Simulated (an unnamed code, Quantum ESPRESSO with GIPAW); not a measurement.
# LiHF2: from the crystal structure to its NMR spectrum

Aim: the magnetic shielding tensor of every site in LiHF2 and the field gradients at its nuclei.

Main program and level: Quantum ESPRESSO with GIPAW 8.0dev (patched build); DFT, PBEsol, plane-wave PAW (pslibrary 1.0.0 recipes), scalar-relativistic, GIPAW; a patched development version of the program.

## Step 1: Starting point

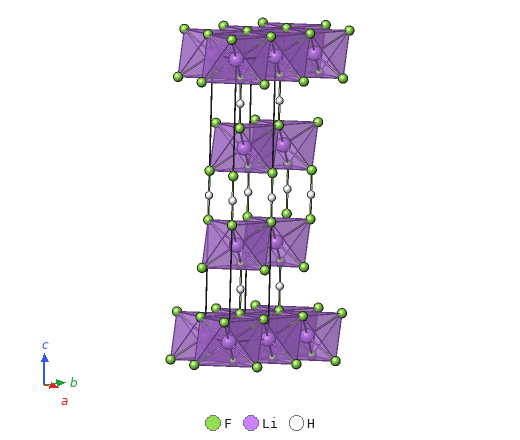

The cell as given, slightly off an axis (fluorine green, lithium purple, hydrogen white). 1×2×1 cells are drawn. This picture shows the conventional cell, with its axes. Some periodic images of atoms are drawn too.

Structure file:

```cif
data_structure
_symmetry_space_group_name_H-M 'R-3m:H'
_symmetry_Int_Tables_number 166
_cell_length_a 2.9340
_cell_length_b 2.9340
_cell_length_c 13.1001
_cell_angle_alpha 90.000
_cell_angle_beta 90.000
_cell_angle_gamma 120.000
_cell_volume 97.66
loop_
_atom_site_label
_atom_site_type_symbol
_atom_site_symmetry_multiplicity
_atom_site_Wyckoff_symbol
_atom_site_fract_x
_atom_site_fract_y
_atom_site_fract_z
_atom_site_occupancy
F1 F 6 c 0.66667 0.33333 0.92029 1
Li1 Li 3 a 0.00000 0.00000 0.00000 1
H1 H 3 b 0.66667 0.33333 0.83333 1
```

The cell is a computed entry of the Materials Project; it need not be the form that is stable at ambient conditions.

This structure had its atoms relaxed beforehand (DFT, PBEsol, plane-wave PAW (pslibrary 1.0.0 recipes), Quantum ESPRESSO with GIPAW), starting from the database entry, since shieldings follow bond lengths closely.

## Step 2: Self-consistent run

First the ground state. The response equations take the occupied wavefunctions as exact, so conv_thr is set much tighter than for an energy. No empty states are asked for: the response is solved without them. The mesh has a spacing of 0.42 Å⁻¹ at most. The PAW files were made with ld1.x from the pslibrary 1.0.0 recipes, with GIPAW reconstruction switched on (the recipe of F slightly mended, as the packaged one fails to give a sound file).

Input file scf.in:

```
&control
  calculation = 'scf'
  prefix = 'x'
  outdir = './tmp/'
  pseudo_dir = './'
/
&system
  ibrav = 0
  nat = 4
  ntyp = 3
  ecutwfc = 55
  ecutrho = 330
  nbnd = 9
/
&electrons
  conv_thr = 1.0d-10
  mixing_beta = 0.7
  electron_maxstep = 100
/
ATOMIC_SPECIES
  F 18.998 F.pbesol-n-kjpaw_psl.1.0.0-gipaw.UPF
  Li 6.940 Li.pbesol-sl-kjpaw_psl.1.0.0-gipaw.UPF
  H 1.008 H.pbesol-kjpaw_psl.1.0.0-gipaw.UPF
CELL_PARAMETERS angstrom
  1.46698359 0.84696337 4.36668872
  -1.46698359 0.84696337 4.36668872
  0.00000000 -1.69392674 4.36668872
ATOMIC_POSITIONS crystal
  F 0.58696010 0.58696010 0.58696010
  F 0.41303990 0.41303990 0.41303990
  Li 0.00000000 -0.00000000 0.00000000
  H 0.50000000 0.50000000 0.50000000
K_POINTS automatic
  6 6 6 0 0 0
```

The run is started by

```sh
mpirun -np 4 pw.x -nk 4 -in scf.in > scf.out
```

What it wrote:

```text
using ibrav=0 with symmetry is DISCOURAGED, use correct ibrav instead

     bravais-lattice index     =            0
     lattice parameter (alat)  =       8.8510  a.u.
     unit-cell volume          =     219.6797 (a.u.)^3
     number of atoms/cell      =            4
     number of atomic types    =            3
     number of electrons       =        18.00
     number of Kohn-Sham states=            9
     kinetic-energy cutoff     =      55.0000  Ry
     charge density cutoff     =     330.0000  Ry
     scf convergence threshold =      1.0E-10
     mixing beta               =       0.7000
     number of iterations used =            8  plain     mixing
     Exchange-correlation= SLA-PW-PSX-PSC
                           (   1   4  10   8   0   0   0)
[...]
F                 7.00    18.99800     F ( 1.00)
     Li                3.00     6.94000     Li( 1.00)
     H                 1.00     1.00800     H ( 1.00)

     12 Sym. Ops., with inversion, found
[...]
number of k points=    32
[...]
Dense  grid:    22163 G-vectors     FFT dimensions: (  54,  54,  54)

     Smooth grid:    12057 G-vectors     FFT dimensions: (  45,  45,  45)

     Check: negative core charge=   -0.000003

     Initial potential from superposition of free atoms

     starting charge      17.9952, renormalised to      18.0000
     Starting wfcs are   14 randomized atomic wfcs

     Self-consistent Calculation

     iteration #  1     ecut=    55.00 Ry     beta= 0.70
     Davidson diagonalization with overlap
     ethr =  1.00E-02,  avg # of iterations =  2.0

     total energy              =    -133.86513876 Ry
     estimated scf accuracy    <       0.26693108 Ry

     iteration #  2     ecut=    55.00 Ry     beta= 0.70
     Davidson diagonalization with overlap
     ethr =  1.48E-03,  avg # of iterations =  3.0

     total energy              =    -133.94820588 Ry
     estimated scf accuracy    <       0.16261375 Ry

     iteration #  3     ecut=    55.00 Ry     beta= 0.70
     Davidson diagonalization with overlap
     ethr =  9.03E-04,  avg # of iterations =  2.0

     total energy              =    -133.97966401 Ry
     estimated scf accuracy    <       0.00134903 Ry

[...]
total energy              =    -133.98086845 Ry
[...]
iteration #  9     ecut=    55.00 Ry     beta= 0.70
     Davidson diagonalization with overlap
     ethr =  4.36E-10,  avg # of iterations =  2.0

     total energy              =    -133.98086846 Ry
     estimated scf accuracy    <          6.4E-09 Ry

     iteration # 10     ecut=    55.00 Ry     beta= 0.70
     Davidson diagonalization with overlap
     ethr =  3.57E-11,  avg # of iterations =  3.3

     End of self-consistent calculation
     [one-electron energies left out]

!    total energy              =    -133.98086846 Ry
     total all-electron energy =      -414.836947 Ry
     estimated scf accuracy    <          3.6E-11 Ry

     The total energy is the sum of the following terms:
     one-electron contribution =     -57.60792161 Ry
     hartree contribution      =      36.88423549 Ry
     xc contribution           =     -23.24996597 Ry
     ewald contribution        =     -68.66790197 Ry
     one-center paw contrib.   =     -21.33931440 Ry

     convergence has been achieved in  10 iterations
[...]
JOB DONE.
```

It converged in 10 cycles to an estimated accuracy of 4e-11 Ry, on 32 irreducible k-points.

## Step 3: Magnetic response

The job finds the current that a weak uniform field induces (applied as a long wave, q_gipaw) and the field that this current makes at each nucleus. On atoms with p or d valence electrons much of the paramagnetic part arises close to the nucleus, where the PAW partial waves rebuild the true states. pawproj makes the reconstruction use the PAW data sets' own projectors.

Input file nmr.in:

```
&inputgipaw
  job = 'nmr'
  prefix = 'x'
  tmp_dir = './tmp/'
  restart_mode = 'from_scratch'
  verbosity = 'low'
  q_gipaw = 0.01
  spline_ps = .true.
  conv_threshold = 1.0d-11
  use_nmr_macroscopic_shape = .false.
  pawproj(1) = .true.
  pawproj(2) = .true.
  pawproj(3) = .true.
/
```

The run is started by

```sh
mpirun -np 4 gipaw.x -in nmr.in > nmr.out
```

What it wrote:

```text
[banner, memory and clock lines left out]
[a note of our patched build left out]

     Parallelizing q-star over 1 images

     IMPORTANT: XC functional enforced from input :
     Exchange-correlation= PBESOL
                           (   1   4  10   8   0   0   0)
     Any further DFT definition will be discarded
     Please, verify this is what you really want

     Check: negative core charge=   -0.000003
[...]
projs nearly linearly dependent: l=0  n1,n2= 1, 2  s=  0.99970544
[...]
WARNING: some symmetry operations do not permute x, y and z, so the susceptibility and the shape term are
     wrong: all shieldings move alike (in wurtzite BN nosym gave 13 and 6 ppm more at 3 and 6 points an axis).
     Run pw.x with nosym, and raise the mesh until the susceptibility stays

     alpha_pv=     79.6675 eV

     spline_ps is .false., expect some extrapolation errors

     q-space interpolation up to    66.00 Rydberg

     GIPAW job: nmr
     NMR macroscopic correction: no
[...]
Computing the magnetic susceptibility     isolve=0    ethr=  0.1000E-10
     Starting from scratch
     k-point #    1 of    32      pool #  1
[...]
End of magnetic susceptibility calculation

     f-sum rule (1st term):
           -14.1469          0.0000         -0.0000
             0.0000        -14.1469          0.0000
             0.0000         -0.0000        -14.1900

     f-sum rule (2nd term):
            -0.7217          0.0000          0.0000
             0.0000         -0.7217         -0.0000
            -0.0000         -0.0000         -0.6783

     f-sum rule (should be   -14.8635):
           -14.8687          0.0000         -0.0000
             0.0000        -14.8687          0.0000
             0.0000         -0.0000        -14.8684

[... susceptibilities left out ...]
     Contributions to the NMR chemical shifts: -------------------------------

     Macroscopic shape contribution in ppm:                    0.00
             0.0000          0.0000          0.0000
             0.0000          0.0000          0.0000
             0.0000          0.0000          0.0000

     Core contribution in ppm:

     Atom  1  F   pos: ( -0.000000  0.000000  1.641685)  core sigma:         305.83
     Atom  2  F   pos: (  0.000000 -0.000000  1.155243)  core sigma:         305.83
     Atom  3  Li  pos: (  0.000000  0.000000  0.000000)  core sigma:           0.00
     Atom  4  H   pos: (  0.000000  0.000000  1.398464)  core sigma:           0.00

     Bare contribution in ppm:

     Atom  1  F   pos: ( -0.000000  0.000000  1.641685)  bare sigma:          97.57
[...]
Atom  2  F   pos: (  0.000000 -0.000000  1.155243)  bare sigma:          97.57
[...]
Atom  3  Li  pos: (  0.000000  0.000000  0.000000)  bare sigma:          12.66
[...]
Atom  4  H   pos: (  0.000000  0.000000  1.398464)  bare sigma:           5.19
[...]
Diamagnetic contribution in ppm:

     Atom  1  F   pos: ( -0.000000  0.000000  1.641685)  dia sigma:          43.46
[...]
Atom  2  F   pos: (  0.000000 -0.000000  1.155243)  dia sigma:          43.46
[...]
Atom  3  Li  pos: (  0.000000  0.000000  0.000000)  dia sigma:          70.10
[...]
Atom  4  H   pos: (  0.000000  0.000000  1.398464)  dia sigma:           0.71
[...]
Paramagnetic contribution in ppm:

     Atom  1  F   pos: ( -0.000000  0.000000  1.641685)  para sigma:         183.39
[...]
Atom  2  F   pos: (  0.000000 -0.000000  1.155243)  para sigma:         183.39
[...]
Atom  3  Li  pos: (  0.000000  0.000000  0.000000)  para sigma:          -1.50
[...]
Atom  4  H   pos: (  0.000000  0.000000  1.398464)  para sigma:           0.00
[...]
Paramagnetic US occ-occ contribution in ppm:

     Atom  1  F   pos: ( -0.000000  0.000000  1.641685)  para_oo sigma:          -1.24
[...]
Atom  2  F   pos: (  0.000000 -0.000000  1.155243)  para_oo sigma:          -1.24
[...]
Atom  3  Li  pos: (  0.000000  0.000000  0.000000)  para_oo sigma:          -0.01
[...]
Atom  4  H   pos: (  0.000000  0.000000  1.398464)  para_oo sigma:           0.00
[...]
Paramagnetic US L_R Q_R contribution in ppm:

     Atom  1  F   pos: ( -0.000000  0.000000  1.641685)  para_lq sigma:        -298.76
[...]
Atom  2  F   pos: (  0.000000 -0.000000  1.155243)  para_lq sigma:        -298.76
[...]
Atom  3  Li  pos: (  0.000000  0.000000  0.000000)  para_lq sigma:          -0.20
[...]
Atom  4  H   pos: (  0.000000  0.000000  1.398464)  para_lq sigma:           0.00
[...]
Total NMR chemical shifts in ppm: ---------------------------------------
     (adopting the Simpson convention for anisotropy and asymmetry)-----------

     Atom  1  F   pos: ( -0.000000  0.000000  1.641685)  Total sigma:         330.24
           294.6757         -0.0000         -0.0000
            -0.0000        294.6757         -0.0000
             0.0000         -0.0000        401.3568

     F       1    anisotropy:    106.68    eta:    0.0000
[...]
Atom  2  F   pos: (  0.000000 -0.000000  1.155243)  Total sigma:         330.24
[... its tensor is left out ...]
     Atom  3  Li  pos: (  0.000000  0.000000  0.000000)  Total sigma:          81.05
            81.9065         -0.0000          0.0000
            -0.0000         81.9065          0.0000
            -0.0000          0.0000         79.3461

     Li      3    anisotropy:     -2.56    eta:    0.0000
[...]
Atom  4  H   pos: (  0.000000  0.000000  1.398464)  Total sigma:           5.90
            -9.6064          0.0000         -0.0000
            -0.0000         -9.6064         -0.0000
            -0.0000         -0.0000         36.9008

     H       4    anisotropy:     46.51    eta:    0.0000
[...]
```

The f-sum rule is met to 0.0052 of 14.9 (0.03 %). Converged shieldings require that this miss be small, but a small miss does not prove them. gipaw.x warns that with these symmetry operations the susceptibility and the shape term are unreliable; the other terms are not touched.

From the symmetric part of each tensor, with principal values σ11 ≤ σ22 ≤ σ33: σ_iso is their mean, the span is σ33 − σ11 and the skew 3(σ_iso − σ22)/span. (gipaw.x prints an anisotropy in another convention.)

```tsv
site	atom no.	atoms in cell	σ_iso (ppm)	span (ppm)	skew
F	1	2	330.2	106.7	1.00
Li	3	1	81.05	2.56	-1.00
H	4	1	5.90	46.51	1.00
```

The macroscopic shape term is switched off. For a spherical sample the valence susceptibility of this run would add about 7 ppm to every site, a rough estimate, since the susceptibility converges slowly and lacks part of the PAW terms, above all in hexagonal and trigonal cells. Differences within the crystal don't depend on it, but shieldings of different compounds can't be compared to better than a few ppm without it.

An axis of order three or more runs through F, Li and H, so two principal values coincide and the skew is ±1. In this run the largest span is that of F (site symmetry 3m), with principal values 294.7, 294.7 and 401.4 ppm. On F the most shielded direction lies along its short bond to H: a field along the bond can't mix the bonding orbital with those across it, so the paramagnetic term is smallest there.

## Step 4: Field gradients

2H has a quadrupole moment, which couples to the field gradient and broadens the lines. The gradient is a property of the ground-state density and needs no response; it is taken from a second code that counts the whole PAW charge. C_Q = eQV_zz/h, with Q = 0.00285783 barn for 2H.

This step: DFT, PBEsol, plane-wave PAW, default files (PAW set soft_2), scalar-relativistic, field gradients (unnamed code), on the same atoms.

Input file input.yaml:

```yaml
crystal:
  lattice:
    - [1.4669835874, 0.8469633691, 4.3666887241]
    - [-1.4669835874, 0.8469633691, 4.3666887241]
    - [0.0, -1.6939267382, 4.3666887241]
  atoms:
    - { symbol: F, position: [0.5869601, 0.5869601, 0.5869601] }
    - { symbol: F, position: [0.4130399, 0.4130399, 0.4130399] }
    - { symbol: Li, position: [0.0, 0.0, 0.0] }
    - { symbol: H, position: [0.5, 0.5, 0.5] }
kpoints:
  mp_grid: { grid: [7, 7, 7] }
scf:
  occupations: { method: fixed }
hamiltonian:
  xc: pbesol
  pseudopotentials: { kind: paw, frozen_core: stored }
output:
  forces: false
  stress: false
  efg: { quadrupole_moments_barn: { Li: -0.0401, H: 0.00285783 } }
  write_density: true
  write_potential: true
  elf: true
  volumetric_format: npy
```

The run is started by

```sh
dft run input.yaml --threads 4 --pin off --max-ram 8192MiB --backend cpu --events-out ev --progress --plain --runs-dir out
```

What it wrote:

```text
[... set-up, SCF cycles and energies left out ...]
--- PAW observables at the nuclei: V_zz in 10²¹ V/m², potentials from the cell's mean, atoms counted from 1 ---
  atom   1  F  V_zz =   +10.377958   η = 0.0000   by run symmetry: allowed
  atom   2  F  V_zz =   +10.377958   η = 0.0000   by run symmetry: allowed
  atom   3  Li V_zz =    +0.001573   η = 0.0000   by run symmetry: allowed   C_q = -0.0015 MHz
  atom   4  H  V_zz =    +1.033887   η = 0.0000   by run symmetry: allowed   C_q = +0.0714 MHz
--- Band table (eV; the first three rows and the last of 44) ---
  k-point 0: bands = ["-40.6426", "-21.8328", "-20.3560", "-6.6101", "-1.2280", "-1.2280", "-1.1120", "-1.0362", "-1.0362", "7.4575", "12.2309", "16.2515", "17.7006"]
  k-point 1: bands = ["-40.6364", "-21.7723", "-20.3275", "-6.5122", "-1.7490", "-1.3417", "-1.3062", "-1.1082", "-1.0813", "8.0617", "12.8725", "16.0259", "17.3845"]
  k-point 2: bands = ["-40.6223", "-21.6309", "-20.2649", "-6.2919", "-2.6650", "-1.8902", "-1.4662", "-1.2796", "-1.2164", "9.3831", "14.1963", "15.0980", "17.0160"]
  k-point 43: bands = ["-40.6361", "-21.5339", "-20.6526", "-5.4791", "-2.6501", "-1.8480", "-1.5203", "-1.0585", "-0.8778", "9.0125", "11.9954", "15.2274", "18.0632"]

[the lines on potentials at the nuclei are left out]
```

Wall time 0.56 s (4 threads); peak memory 0.28 GiB.

## Step 5: NMR parameters by site

A shielding is counted from the bare nucleus and a shift from a reference compound, with the opposite sign. A fitted line does better than one reference, as its slope takes up part of the functional's error. For ¹H and ⁷Li, with little paramagnetic shielding, slope and scatter come mostly from geometry, vibration and the shape term.

To turn shieldings into shifts, lines fitted to measured solids are used. 7Li: δ = (87.45 − σ), zero at aqueous Li+, fitted to 8 measured values, from Li2CO3, Li2O, Li2S, Li2Si2O5, LiBr, LiCl, LiF and LiPF6, with a scatter of 0.96 ppm r.m.s., with σ taken with the shape term of a sphere (6.7 ppm here); 1H: δ = (29.71 − σ) / 1.204, zero at TMS, fitted to 11 measured values, from Ca(BH4)2, Ca(OH)2, CsH2PO4, LiBH4, LiH, MgH2, NaH, NaOH and NH4H2PO4, with a scatter of 0.61 ppm r.m.s., with σ taken with the shape term of a sphere (6.7 ppm here). Kinds of site that fitted badly were split off after the misses were seen, so the scatter is that of the points kept.

Covalently bonded atoms count as neighbours within 1.18 times the sum of their radii. Otherwise a cation's neighbours lie within 1.2 times its shortest bond (1.3 for large cations, each anion's radius taken off where they differ), and an anion's are the cations that count it.

```tsv
site	atom no.	atoms in cell	surroundings	bonds (Å)	δ_iso (ppm)	C_Q (MHz)	η_Q
F	1	2	bound to H and 3 Li	1.14 to 1.99	-	-	-
Li	3	1	LiF6	1.990	-0.27	-0.002	0.00
H	4	1	centred between two F	1.139	14.24	0.071	0.00
```

Simulated spectrum, 7Li fast MAS, 23.5 T (388.9 MHz), lines broadened by 0.5 ppm; rigid lattice, with dipolar and J couplings and satellite transitions left out: a single narrow line at -0.27 ppm.

Simulated spectrum, 1H MAS at 60 kHz, 7.05 T (300.2 MHz), lines broadened by 0.5 ppm; rigid lattice, with dipolar and J couplings left out: a single narrow line at 14.24 ppm.

## Step 6: What the settings change

Each row names what was changed: another q tests the long-wave limit; GIPAW's default projectors test the reconstruction; the other centring of the mesh tests the sampling; another mesh tests the sampling of the zone.

Changes of σ_iso (ppm) against the run above (PBEsol, cutoffs 55 and 330 Ry, mesh 6×6×6).

```tsv
run	f-sum miss	F	Li	H
q_gipaw 0.03	0.0052	-0.1	+0.01	-0.00
GIPAW's own projectors	0.0052	-0.5	+0.01	-0.00
mesh shifted	0.0051	-0.0	-0.00	-0.00
mesh 8×8×8	0.0050	+0.0	-0.00	+0.00
```

The largest move is -0.5 ppm, on F, from GIPAW's own projectors.

## Step 7: Summary of results

```json
{
  "7Li shift": "-0.27 ppm",
  "1H shift": "14.24 ppm",
  "2H size of C_Q": "0.071 MHz",
  "19F shielding without shape term": "330.2 ppm"
}
```

What this shows: 7Li has one site (LiF6), with isotropic shift -0.27 ppm. 1H has one site (centred between two F), with isotropic shift 14.24 ppm. Going to mesh 8×8×8 changes no isotropic shielding by more than 0.033 ppm, so the main run is converged in that respect. A higher cutoff was not carried through on these files. Hydrogen's values are less sure: spans of ¹H carry errors of some ppm on PAW files, the bulk susceptibility matters on its narrow scale, and it is treated as a fixed classical nucleus at 0 K. This build of gipaw.x prints that it is not audited and that its numbers are no references by themselves. It also reports spline_ps as false although the input sets it; why was not traced. The field gradients use PAW files made for PBE. The sphere term behind these shifts is unreliable in hexagonal and trigonal cells, by up to a few ppm.

[Banner, clock, file and message-heading lines were taken out of the pw.x and gipaw.x logs.]

[Logs are printed without paths, hosts, clocks, repeated set-up lines and the standing remarks that a program may print on its own settings, such as how far it seeks lower states.]

[Hosts, paths, dates, database ids (printed as entryN), source tags and the programs' standing remarks are cut or masked in the printed files.]

[Where no reference line passes its bar on scatter, no shift is given, so a measured shift of this compound may stand uncompared.]
